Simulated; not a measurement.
# CoH+ (sextet): the correlation ladder, def2-TZVPP

How much of the correlation energy of CoH+ (sextet) does each wave-function method recover here?

The runs use an electronic-structure code, Gaussian basis; def2-TZVPP, core rule «outside noble gas», up to 9 orbitals frozen.

The runs, in order: UHF; CCSD(T) on ROHF; CCSD(T) on UHF; CCSDT(Q) on ROHF; CCSDT(Q) on UHF; CASSCF and MRCISD+Q, 9 electrons in 7 orbitals; CASSCF and NEVPT2, 9 electrons in 7 orbitals.

6 further runs of the same task are left out: 2 for a known fault of the program, 1 that didn't finish, 3 set aside as unsound or not needed.

**1. The system**

The geometry is a PBE0/def2-TZVP stationary point (not a proven minimum) of the parent state, kept for this charge and spin.

2 atoms, charge 1, spin multiplicity 6.

Atoms are counted from 1 here; the program's logs count them from 0.

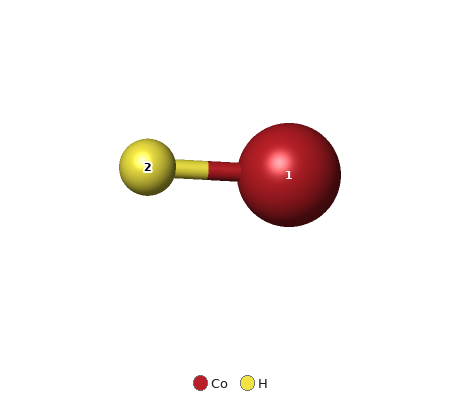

The geometry (cobalt red, hydrogen yellow); atoms are numbered from 1 in the order of the file.

In the tables R marks a restricted open-shell determinant and U an unrestricted one; 'valence' is the active space of 9 electrons in 7 orbitals; energies count from the table's Hartree-Fock row.

**2. UHF**

Input file in.yaml:

```yaml
crystal:
  periodic: [false, false, false]
  atoms:
    - {symbol: Co, position_ang: [0.000000, 0.000000, 0.000000]}
    - {symbol: H, position_ang: [0.000000, 0.000000, 1.519600]}
basis:
  gaussian: {orbitals: def2-TZVPP}
total_charge: 1
magnetization: {spin_polarized: true, initial_magnetization: 5}
hamiltonian: {xc: hf}
output: {orbitals: {seedname: orbitals}}
```

Command:

```console
$ dft run in.yaml --threads 1 --pin off --events-out ev --progress --plain --max-ram 4096MiB --backend cpu
```

The log of the run:

```text
Functional definition: HF
  name "HF"
  cite "Fock, Z. Phys. 61, 126 (1930) doi:10.1007/BF01340294"
  parent pbe
  exchange = exact_x
  correlation = 0
735 factors; their error is unknown
mean field evaluation 1: about -37589.7050 eV, gradient 4.8e1 eV
mean field evaluation 2: about -37590.7034 eV, gradient 4.0e1 eV
mean field evaluation 4: about -37593.2186 eV, gradient 1.7e0 eV
mean field evaluation 8: about -37593.7424 eV, gradient 1.5e0 eV
mean field evaluation 16: about -37594.5789 eV, gradient 2.9e-1 eV
mean field evaluation 32: about -37594.8920 eV, gradient 2.1e-5 eV
mean field evaluation 64: about -37593.3295 eV, gradient 3.0e1 eV
mean field evaluation 96: about -37590.1286 eV, gradient 3.0e1 eV
mean field evaluation 128: about -37589.6620 eV, gradient 1.5e1 eV
mean field evaluation 160: about -37593.5094 eV, gradient 1.8e0 eV
mean field -37594.89202439 eV, -1381.5867991631 hartree, gradient 4.3e-6 eV, S^2 8.756005; 2 other end points of the search recorded, 0 dependent functions left out
reference -37594.89202439 eV, -1381.5867991631 hartree; 16, 11 occupied and 62, 67 virtual orbitals, 735 factors
Total energy: -37594.89202439 eV, -1381.5867991631 hartree
```

It took 3.5 s on 1 thread of AMD EPYC 7R13, shared host.

From the report: ⟨S²⟩ of the determinant 8.756 (pure sextet: 8.75).

**3. CCSD(T) on ROHF**

Input file in.yaml:

```yaml
crystal:
  periodic: [false, false, false]
  atoms:
    - {symbol: Co, position_ang: [0.000000, 0.000000, 0.000000]}
    - {symbol: H, position_ang: [0.000000, 0.000000, 1.519600]}
basis:
  gaussian: {orbitals: def2-TZVPP}
total_charge: 1
magnetization: {spin_polarized: false, initial_magnetization: 5}
correlation: {method: ccsd_t, electrons: outside_noble_gas}
output: {forces: true}
```

Launched as before.

The log of the run (excerpt; [...] marks lines left out):

```text
Functional definition: HF
  name "HF"
  cite "Fock, Z. Phys. 61, 126 (1930) doi:10.1007/BF01340294"
  parent pbe
[...]
527 factors; integrals over basis functions are off by at most 1.4e-3 eV
[...]
mean field -37594.66459895 eV, -1381.5784414325 hartree, gradient 1.9e-6 eV, S^2 8.750000; 22 other end points of the search recorded, 0 dependent functions left out
[...]
determinant -37594.66459895 eV, -1381.5784414325 hartree, with singles and doubles -37600.65918530 eV, -1381.7987384175 hartree
determinant -37594.38049834 eV, -1381.5680009278 hartree, with singles and doubles -37600.18586926 eV, -1381.7813443741 hartree
determinant -37593.88150069 eV, -1381.5496631021 hartree, with singles and doubles -37599.75882002 eV, -1381.7656506039 hartree
determinant -37593.84782143 eV, -1381.5484254123 hartree, with singles and doubles -37599.70392451 eV, -1381.7636332311 hartree
[...]
determinant -37594.38049834 eV, -1381.5680009278 hartree, with singles and doubles -37600.21365771 eV, -1381.7823655808 hartree
9 core orbitals not correlated: weight in the atoms' cores, before any rotation towards them, 1.000 or more for the frozen orbitals, at most 0.000 for the correlated occupied ones
reference -37594.66459895 eV, -1381.5784414325 hartree; 7, 2 occupied and 62, 67 virtual orbitals, 527 factors
second order -5.86749926 eV of doubles, -0.04490590 eV of singles
cycle   1  -5.98782384 eV  change    4.0e-7 eV  update   3.0e-6
[...]
cycle   7  -5.98782434 eV  change   -8.4e-8 eV  update   1.4e-7
perturbative correction -0.16530141 eV, -0.0060747147 hartree
[...]
Total energy: -37600.81772470 eV, -1381.8045646330 hartree
Atom 0 at     0.000000     0.000000     0.000000 Å, force     0.000000    -0.000000    -3.035560 eV/Å
Atom 1 at     0.000000     0.000000     1.519600 Å, force    -0.000000     0.000000     3.035560 eV/Å
Dipole moment:     0.000000     0.000000     0.381597 e Å
```

It took 40 s on 1 thread of AMD EPYC 7R13, shared host; peak memory 0.43 GiB.

From the report: correlation -6.1531 eV; T1 0.041; largest double amplitude 0.03.

**4. CCSD(T) on UHF**

Edit in.yaml of step 3 so:

```diff
@@ -8,3 +8,3 @@
 total_charge: 1
-magnetization: {spin_polarized: false, initial_magnetization: 5}
+magnetization: {spin_polarized: true, initial_magnetization: 5}
 correlation: {method: ccsd_t, electrons: outside_noble_gas}
```

Launched as before.

The log of the run (excerpt; [...] marks lines left out):

```text
Functional definition: HF
  name "HF"
  cite "Fock, Z. Phys. 61, 126 (1930) doi:10.1007/BF01340294"
  parent pbe
[...]
527 factors; integrals over basis functions are off by at most 1.4e-3 eV
[...]
mean field -37594.89227320 eV, -1381.5868083070 hartree, gradient 1.3e-6 eV, S^2 8.756005; 20 other end points of the search recorded, 0 dependent functions left out
determinant -37594.89227320 eV, -1381.5868083070 hartree, with singles and doubles -37600.80064906 eV, -1381.8039371148 hartree
determinant -37594.57935817 eV, -1381.5753088914 hartree, with singles and doubles -37600.32899508 eV, -1381.7866041510 hartree
determinant -37594.02984552 eV, -1381.5551146741 hartree, with singles and doubles -37599.87394611 eV, -1381.7698814098 hartree
determinant -37593.99835257 eV, -1381.5539573295 hartree, with singles and doubles -37599.81961433 eV, -1381.7678847537 hartree
[...]
determinant -37594.57935817 eV, -1381.5753088914 hartree, with singles and doubles -37600.33983664 eV, -1381.7870025707 hartree
9 core orbitals not correlated: weight in the atoms' cores, before any rotation towards them, 0.999 or more for the frozen orbitals, at most 0.000 for the correlated occupied ones
reference -37594.89227320 eV, -1381.5868083070 hartree; 7, 2 occupied and 62, 67 virtual orbitals, 527 factors
second order -5.84177318 eV of doubles, -0.00000000 eV of singles
cycle   1  -5.89663276 eV  change    1.1e-6 eV  update   4.3e-6
[...]
cycle   8  -5.89663307 eV  change    1.3e-8 eV  update   1.2e-7
perturbative correction -0.16253847 eV, -0.0059731787 hartree
[...]
Total energy: -37600.95144474 eV, -1381.8094787540 hartree
Atom 0 at     0.000000     0.000000     0.000000 Å, force    -0.000000     0.000000    -3.052725 eV/Å
Atom 1 at     0.000000     0.000000     1.519600 Å, force     0.000000    -0.000000     3.052725 eV/Å
Dipole moment:    -0.000000    -0.000000     0.385633 e Å
```

Wall time 48 s (1 thread of AMD EPYC 7R13, shared host); peak memory 0.55 GiB.

From the report: ⟨S²⟩ of the determinant 8.756 (pure sextet: 8.75); correlation -6.0592 eV; T1 0.033; largest double amplitude 0.03.

**5. CCSDT(Q) on ROHF**

Input file in.yaml:

```yaml
crystal:
  periodic: [false, false, false]
  atoms:
    - {symbol: Co, position_ang: [0.000000, 0.000000, 0.000000]}
    - {symbol: H, position_ang: [0.000000, 0.000000, 1.519600]}
basis:
  gaussian: {orbitals: def2-TZVPP}
total_charge: 1
magnetization: {spin_polarized: false, initial_magnetization: 5}
correlation: {method: ccsdt_q, electrons: outside_noble_gas}
```

Command:

```console
$ dft run in.yaml --threads 2 --pin off --events-out ev --progress --plain --max-ram 24576MiB --backend cuda --devices 0, --max-vram 18GiB
```

The log of the run (excerpt; [...] marks lines left out):

```text
Functional definition: HF
  name "HF"
  cite "Fock, Z. Phys. 61, 126 (1930) doi:10.1007/BF01340294"
  parent pbe
[...]
944 factors; integrals over basis functions are off by at most 2.3e-7 eV
[...]
mean field -37594.66461903 eV, -1381.5784421703 hartree, gradient 1.7e-6 eV, S^2 8.750000; 23 other end points of the search recorded, 0 dependent functions left out
[...]
determinant -37594.66461903 eV, -1381.5784421703 hartree, with singles and doubles -37600.65920337 eV, -1381.7987390816 hartree
determinant -37594.38051902 eV, -1381.5680016878 hartree, with singles and doubles -37600.18588681 eV, -1381.7813450188 hartree
determinant -37593.88152107 eV, -1381.5496638513 hartree, with singles and doubles -37599.75883623 eV, -1381.7656511994 hartree
determinant -37593.84784356 eV, -1381.5484262254 hartree, with singles and doubles -37599.70394173 eV, -1381.7636338640 hartree
[...]
determinant -37591.41459020 eV, -1381.4590058138 hartree, with singles and doubles -37597.29656162 eV, -1381.6751642767 hartree
determinant -37594.66461903 eV, -1381.5784421703 hartree, with singles and doubles -37600.65243894 eV, -1381.7984904934 hartree
determinant -37594.38051902 eV, -1381.5680016878 hartree, with singles and doubles -37600.21367246 eV, -1381.7823661227 hartree
[...]
9 core orbitals not correlated: weight in the atoms' cores, before any rotation towards them, 1.000 or more for the frozen orbitals, at most 0.000 for the correlated occupied ones
reference -37594.66461903 eV, -1381.5784421703 hartree; 7, 2 occupied and 62, 67 virtual orbitals, 944 factors
second order -5.86749862 eV of doubles, -0.04490573 eV of singles
cycle   1  -5.75815180 eV  change    1.5e-1 eV  update   6.9e-2
[...]
cycle  25  -6.16167850 eV  change   -2.0e-7 eV  update   6.2e-7
perturbative correction 0.00261935 eV, 0.0000962594 hartree
Total energy: -37600.82367817 eV, -1381.8047834190 hartree
```

It took 23 s on 1 × H100 (card shared with other runs) with 2 threads of AMD EPYC 7R13, shared host; peak host memory 0.88 GiB.

From the report: correlation -6.1591 eV; T1 0.042; largest double amplitude 0.04.

(Part 1 of 2 ends here.)
